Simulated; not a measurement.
# BeZnSe2: from a guess to a relaxed structure, part 2 of 2

The task: take a trial cell of BeZnSe2 to zero force and stress.

DFT PBE, scalar-relativistic, plane waves, PAW. Earlier steps stand in the parts before.

## (4) Final relaxation

The end of the coarse run is made exact in the group found at a tolerance of 0.06 Å and reduced to its primitive cell.

input.yaml

```yaml
crystal:
  lattice:
    - [3.8501361562, 0.0, 0.0]
    - [0.0, 3.8501361562, 0.0]
    - [0.0, 0.0, 5.4853467867]
  atoms:
    - { symbol: Be, position: [0.5, 0.5, 0.5] }
    - { symbol: Zn, position: [0.0, 0.0, 0.0] }
    - { symbol: Se, position: [0.5, 0.0, 0.7225418343] }
    - { symbol: Se, position: [0.0, 0.5, 0.2774581657] }
basis:
  ecutwfc: 420
kpoints:
  mp_grid: { grid: [8, 8, 6] }
hamiltonian:
  xc: pbe
scf:
  occupations: { method: gaussian, width: 0.02 }
output:
  forces: true
  stress: true
  eigenvalues: true
  write_density: true
  write_potential: true
  elf: true
  volumetric_format: npy
relax:
  adjacent_minimum: "off"
  f_tol: 0.01
  max_steps: 80
  cell: { stress_tol: 0.05 }
```

Command:

```
$ dft run input.yaml --threads 1 --pin off --max-ram 2560MiB --backend cpu --events-out ev --progress --plain --runs-dir out
```

The log of the run, cut to the lines that bear on the results:

```text
Warning: RAYON_NUM_THREADS=1 ignored (pool sized by the plan → 1); use --threads N
[...]
Pseudopotentials: kind: paw
Pseudopotential: Be, paw, valence charge 2, recommended cutoff 420 eV (normal), Be.paw
Pseudopotential: Zn, paw, valence charge 12, recommended cutoff 420 eV (normal), Zn.paw
Pseudopotential: Se, paw, valence charge 16, recommended cutoff 420 eV (normal), Se.paw
Functional definition: PBE
[...]
Crystal: 4 atoms, lattice volume = 81.312 Å³
Basis set: ecut = 420 eV, 1579 PW (Γ), exchange–correlation on 54×54×80 points (8 copies of the dense FFT grid, shifted against one another)
Bands: 28, of which v1, the nominal top of the filled ones, is band 23 counted from 1 (22 counted from 0)
Symmetry: 8 space group operations
Space group: P-4m2 (ITA 115), of the structure as read, at distance tolerance 4.3e-5 Å
k-points: 60 of 384 (time reversal used)
[...]
--- Stress (GPa, compression-positive) ---
        0.004195      -0.000000      -0.000000
       -0.000000       0.004195      -0.000000
       -0.000000      -0.000000       0.007713
  P = ⅓ Tr σ = 0.0054 GPa (0.054 kbar)
--- Band table (eV; the first three rows and the last of 60) ---
[... band rows left out ...]
[...]
--- Relaxed structure (3 steps of the walk, 3 accepted, 1 SCFs on fresh bases) ---
  F+E_penalty+E_count = -14352.85299845 eV   max|allowed force component| = 5.530e-4 eV/Å   (the final SCF, on the basis selected at the relaxed cell)
  cell:  # Å, volume = 81.2169 Å³
    - [3.8371962249581575, -4.105123475023403e-34, -1.6731191129752342e-18]
    - [-4.105123475023403e-34, 3.8371962249581575, 1.369265940854712e-33]
    - [-2.383717920039274e-18, 1.9508137437451663e-33, 5.515922132840323]
  atoms:
    - { symbol: Be, position: [0.5, 0.5, 0.5] }
    - { symbol: Zn, position: [5.752574314751766e-34, -1.0004477069133505e-34, -1.9765426228188923e-20] }
    - { symbol: Se, position: [0.5, 3.0013431207400518e-34, 0.722836108289892] }
    - { symbol: Se, position: [1.1636707474108584e-20, 0.5, 0.27716389171010797] }
```

It took 65 s on 1 thread of AMD EPYC 7R43 (Zen 3), shared host; peak memory 0.48 GiB.

The steps of the relaxation:

| step | energy from step 1 (eV/cell) | largest force component (eV/Å) | pressure (GPa) | volume (Å³) |
| --- | --- | --- | --- | --- |
| 1 | 0.0000 | 0.0158 | -0.07 | 81.31 |
| 2 | -0.0007 | 0.0152 | -0.02 | 81.25 |
| 3 | -0.0008 | 0.0005 | 0.01 | 81.22 |
| 4 | -0.0007 | 0.0006 | 0.01 | 81.22 |

Step 1 is the start. Step 4 repeats the geometry before it on a plane-wave basis chosen anew for that cell, so its energy need not be comparable with the rows above.

|  | before | after | change |
| --- | --- | --- | --- |
| a (Å) | 3.850 | 3.837 | -0.3 % |
| b (Å) | 3.850 | 3.837 | -0.3 % |
| c (Å) | 5.485 | 5.516 | +0.6 % |
| volume (Å³/atom) | 20.33 | 20.30 | -0.1 % |
| shortest distance (Å) | 2.279 | 2.279 | 0.0 % |
| space group (0.01 Å) | P-4m2 | P-4m2 | same |

The run keeps the 8 symmetry operations of the start, so it could not have lowered the symmetry.

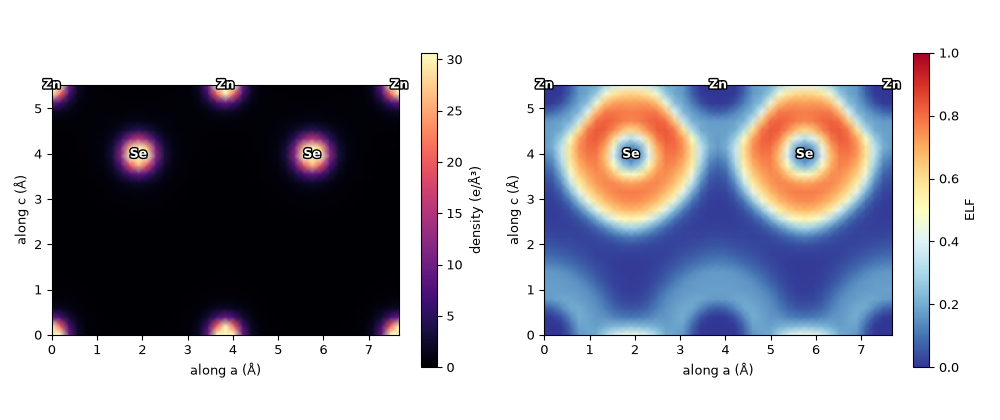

Density (left) and ELF (right) in a lattice plane of the grid's cell (edges 3.84 and 5.52 Å, at 0.000 of the third edge), which holds Zn and Se. Only atoms in the plane are labelled; the density scale stops at 30.64 e/Å³. Both are smooth fields of the valence electrons: close to the nuclei they are not physical.

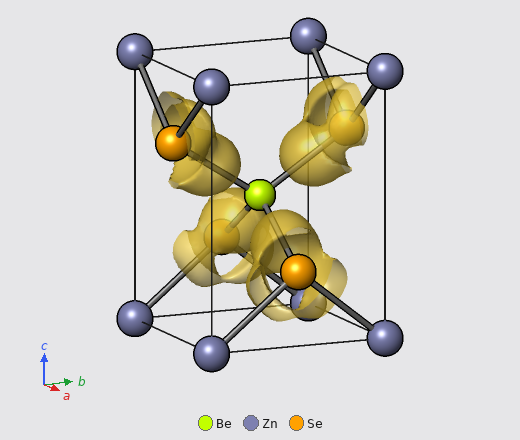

Surface of ELF = 0.77, drawn in one cell.

The highest ELF values outside the cores: 0.89 on the Be–Se line, 1.1 Å from Be; 0.83 on the Se–Zn line, 0.9 Å from Se.

## (5) Variant: dispersion d4, scf.algorithm density_mixing

input.yaml

```yaml
crystal:
  lattice:
    - [3.837196225, 0.0, 0.0]
    - [0.0, 3.837196225, 0.0]
    - [0.0, 0.0, 5.5159221328]
  atoms:
    - { symbol: Be, position: [0.5, 0.5, 0.5] }
    - { symbol: Zn, position: [0.0, 0.0, 0.0] }
    - { symbol: Se, position: [0.5, 0.0, 0.7228361083] }
    - { symbol: Se, position: [0.0, 0.5, 0.2771638917] }
basis:
  ecutwfc: 420
kpoints:
  mp_grid: { grid: [8, 8, 6] }
hamiltonian:
  xc: pbe
  dispersion: d4
scf:
  occupations: { method: gaussian, width: 0.02 }
  algorithm: density_mixing
output:
  forces: true
  eigenvalues: true
  stress: true
```

Command:

```
$ dft run input.yaml --threads 1 --pin off --max-ram 2560MiB --backend cpu --events-out ev --progress --plain --runs-dir out
```

The log of the run, cut to the lines that bear on the results:

```text
Warning: RAYON_NUM_THREADS=1 ignored (pool sized by the plan → 1); use --threads N
[...]
[... 5 set-up lines as earlier in the session ...]
[...]
Crystal: 4 atoms, lattice volume = 81.217 Å³
Basis set: ecut = 420 eV, 1595 PW (Γ), exchange–correlation on 54×54×80 points (8 copies of the dense FFT grid, shifted against one another)
Bands: 28, of which v1, the nominal top of the filled ones, is band 23 counted from 1 (22 counted from 0)
[... 2 set-up lines as earlier in the session ...]
k-points: 60 of 384 (time reversal used)
[...]
SCF iter   1: F=—  HF=-14354.015325 eV  |F-HF|=—  |Δ(HF+E_count)|=         —  Δρ=7.92e-4  dr2=1.23e-3  ethr=1.77e-3  ⟨swp⟩=6.5  Hψ=7733  notcnv=0
[...]
SCF iter   8: F=-14354.015134 eV  HF=-14354.015134 eV  |F-HF|=8.25e-9  |Δ(HF+E_count)|=   6.65e-8  Δρ=2.82e-6  dr2=1.25e-8  ethr=2.17e-10  ⟨swp⟩=4.1  Hψ=5566  notcnv=0
[...]
SCF converged after 8 iterations
Free energy (F): -14354.015134 eV
[...]
E sigma→0 (E₀):  -14354.015134 eV
Fermi energy:    7.845906 eV
[...]
--- Forces (eV/Å), atoms counted from 1 ---
  atom   1  Be    -0.00000000     0.00000000     0.00000000
  atom   2  Zn    -0.00000000     0.00000000     0.00000000
  atom   3  Se     0.00000000     0.00000000     0.00943732
  atom   4  Se     0.00000000     0.00000000    -0.00943732
[...]
--- Stress (GPa, compression-positive) ---
       -2.346436       0.000000      -0.000000
        0.000000      -2.346436       0.000000
       -0.000000       0.000000      -2.355662
  P = ⅓ Tr σ = -2.3495 GPa (-23.495 kbar)
--- Band table (eV; the first three rows and the last of 60) ---
[... band rows left out ...]
[...]
```

Wall time 12 s (1 thread of AMD EPYC 7R43 (Zen 3), shared host); peak memory 0.45 GiB.

```csv
run,ending,energy change,pressure (GPa),gap (eV),force (eV/Å),cycles,time
step 4,converged,0,0.0,2.27,0.00,-,65 s
variant,converged,-290.5 meV/atom (offset of the dispersion model),-2.3,2.27,0.01,8,12 s
```

Changing the dispersion term and solver moves the energy by -290.5 meV/atom, and the pressure goes from 0.0 to -2.3 GPa. The dispersion term adds attraction between atoms and pulls the pressure down.

## (6) Outcome

The summary covers parts 1 to 2. Changes of volume or cell count from the first structure of part 1.

| quantity | value |
| --- | --- |
| symmetry at the end (tolerance 0.02 Å) | space group P-4m2 (No. 115) |
| conventional cell | a = 3.837 Å, b = 3.837 Å, c = 5.516 Å, α = 90.00°, β = 90.00°, γ = 90.00° |
| volume | 20.30 Å³/atom |
| energy over the elements | -0.72 eV/atom |
| gap on the mesh | 2.27 eV |

In words: The space group P-4m2 (No. 115) is kept, and the volume per atom grows by 3.6 % from the first guess. A negative formation energy is needed for stability but isn't enough; other structures and compounds were not set against it here. No finished test with a distortion of lower symmetry is shown, so the end may be a saddle point.
